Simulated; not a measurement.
# LiC− (singlet): inputs that go wrong

3 inputs are run for LiC− (singlet) as typed; the log has to tell whether the result can be used and what must change.

Program: an electronic-structure code, Gaussian basis. Level of theory: the settings change from run to run. These are calculated values, not measurements.

## 1. The system

The geometry is a PBE0/def2-TZVPD stationary point (not a proven minimum) of the parent state, kept for this charge and spin. Outer-core shells of the metal stay frozen.

2 atoms, charge -1, spin multiplicity 1.

Atoms are counted from 1 here; the program's logs count them from 0.

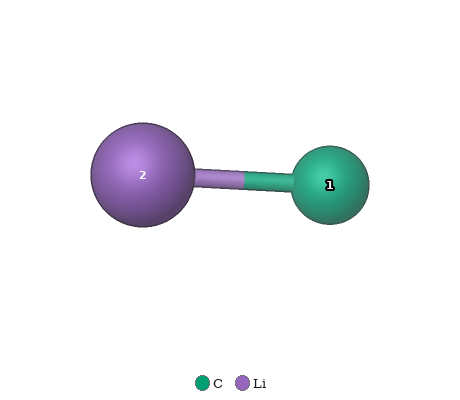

The geometry (carbon teal, lithium purple); atoms are numbered from 1 in the order of the file.

## 2. Input 1

File in.yaml:

```yaml
crystal:
  periodic: [false, false, false]
  atoms:
    - {symbol: C, position_ang: [0.000000, 0.000000, 0.000000]}
    - {symbol: Li, position_ang: [0.000000, 0.000000, 2.011200]}
basis:
  gaussian: {orbitals: def2-mTZVP}
total_charge: -1
correlation: {active_space: {ras: {orbitals: [3, 0, 22], electrons: 7, max_holes: 2, max_particles: 2}, fixed_orbitals: true}}
scf: {omitted_lower_state_checks: [cluster_reference]}
```

Launch:

```console
$ dft run in.yaml --threads 1 --pin off --events-out ev --progress --plain --max-ram 2393MiB
```

Log:

```text
Functional definition: HF
  name "HF"
  cite "Fock, Z. Phys. 61, 126 (1930) doi:10.1007/BF01340294"
  parent pbe
  exchange = exact_x
  correlation = 0
these checks for a lower state are left out or cut short: cluster_reference
274 factors; integrals over basis functions are off by at most 1.3e-4 eV
mean field evaluation 1: about -1220.4906 eV, gradient 2.7e1 eV
mean field evaluation 2: about -1220.5053 eV, gradient 2.7e1 eV
mean field evaluation 4: about -1225.2143 eV, gradient 7.4e0 eV
mean field evaluation 8: about -1225.4189 eV, gradient 6.9e-2 eV
mean field evaluation 16: about -1225.4190 eV, gradient 3.3e-6 eV
mean field evaluation 32: about -1225.4454 eV, gradient 8.2e-6 eV
mean field evaluation 64: about -1223.7367 eV, gradient 2.2e0 eV
mean field evaluation 96: about -1225.4190 eV, gradient 4.7e-6 eV
mean field evaluation 128: about -1225.3372 eV, gradient 3.8e0 eV
mean field evaluation 160: about -1224.0168 eV, gradient 3.5e0 eV
mean field evaluation 192: about -1224.3812 eV, gradient 2.9e0 eV
mean field evaluation 224: about -1225.4190 eV, gradient 1.6e-3 eV
mean field -1225.44538674 eV, -45.0342873262 hartree, gradient 8.2e-6 eV, S^2 0.000000; 16 other end points of the search recorded, 0 dependent functions left out
reference -1225.44538674 eV, -45.0342873262 hartree; 5, 5 occupied and 22, 22 virtual orbitals, 274 factors
Error: 7 electrons in 25 orbitals form no window around the highest filled level of the reference
```

Wall time 0.27 s (1 thread of Arm Neoverse V2, shared host).

**Diagnosis.** The run stopped with an error. The electron count of the restricted space is wrong. To mend it, count the correlated electrons again.

## 3. Input 2

File in.yaml:

```yaml
crystal:
  periodic: [false, false, false]
  atoms:
    - {symbol: C, position_ang: [0.000000, 0.000000, 0.000000]}
    - {symbol: Li, position_ang: [0.000000, 0.000000, 2.011200]}
basis:
  gaussian: {orbitals: x2c-TZVPPall}
total_charge: -1
correlation: {method: fic_mrcisd_q, electrons: outside_noble_gas, active_space: {window: {electrons: 2, orbitals: 2}, states: [{multiplicity: 1, weights: [1, 1]}], root: 2}}
scf: {omitted_lower_state_checks: [cluster_reference]}
```

Same command.

Log:

```text
Error: the active space averages no state 2, counted from zero
```

Run time: 0.03 s. Hardware: 1 thread of Arm Neoverse V2, shared host.

What is wrong: The run was refused. The root asked for lies beyond the states averaged. Fix: average more states or name a lower root.

## 4. Input 3

File in.yaml:

```yaml
crystal:
  periodic: [false, false, false]
  atoms:
    - {symbol: C, position_ang: [0.000000, 0.000000, 0.000000]}
    - {symbol: Li, position_ang: [0.000000, 0.000000, 2.011200]}
basis:
  gaussian: {orbitals: "6-31++G**", fitting: {mean_field: def2-universal-jkfit}}
total_charge: -1
correlation: {active_space: {ras: {orbitals: [3, 0, 33], electrons: 7, max_holes: 2, max_particles: 2}, fixed_orbitals: true}}
```

The command is unchanged.

Log:

```text
Functional definition: HF
  name "HF"
  cite "Fock, Z. Phys. 61, 126 (1930) doi:10.1007/BF01340294"
  parent pbe
  exchange = exact_x
  correlation = 0
126 factors; integrals over basis functions are off by at most 5.2e-1 eV
mean field evaluation 1: about -1194.8459 eV, gradient 3.9e1 eV
mean field evaluation 2: about -1198.0523 eV, gradient 8.5e1 eV
mean field evaluation 4: about -1221.4302 eV, gradient 2.7e1 eV
mean field evaluation 8: about -1225.5111 eV, gradient 7.7e-1 eV
mean field evaluation 16: about -1225.4566 eV, gradient 4.5e0 eV
mean field evaluation 32: about -1225.6414 eV, gradient 4.1e-1 eV
mean field evaluation 64: about -1224.6777 eV, gradient 1.2e0 eV
mean field evaluation 96: about -1225.5970 eV, gradient 9.1e-2 eV
mean field evaluation 128: about -1225.6625 eV, gradient 1.1e0 eV
mean field evaluation 160: about -1225.5923 eV, gradient 3.3e-1 eV
mean field evaluation 192: about -1220.5480 eV, gradient 1.9e1 eV
mean field evaluation 224: about -1225.5971 eV, gradient 3.5e-3 eV
mean field evaluation 256: about -1225.5611 eV, gradient 2.9e0 eV
mean field -1225.67271085 eV, -45.0426413330 hartree, gradient 1.8e-6 eV, S^2 0.000000; 25 other end points of the search recorded, 0 dependent functions left out
reference -1225.67271085 eV, -45.0426413330 hartree; 5, 5 occupied and 33, 33 virtual orbitals, 126 factors
Error: 7 electrons in 36 orbitals form no window around the highest filled level of the reference
```

It took 0.48 s on 1 thread of Arm Neoverse V2, shared host.

What is wrong: The run stopped with an error. The electron count of the restricted space is wrong. Fix: count the correlated electrons again.

## 5. How the runs ended

| input | level | ended | cause | time |
| --- | --- | --- | --- | --- |
| 1 | CISD/def2-mTZVP | stopped by an error | the electron count of the restricted space is wrong | 0.27 s |
| 2 | MRCISD+Q(2,2)/x2c-TZVPPall | refused | the root asked for lies beyond the states averaged | 0.03 s |
| 3 | CISD/6-31++G** | stopped by an error | the electron count of the restricted space is wrong | 0.48 s |

2 stopped by an error, 1 refused.
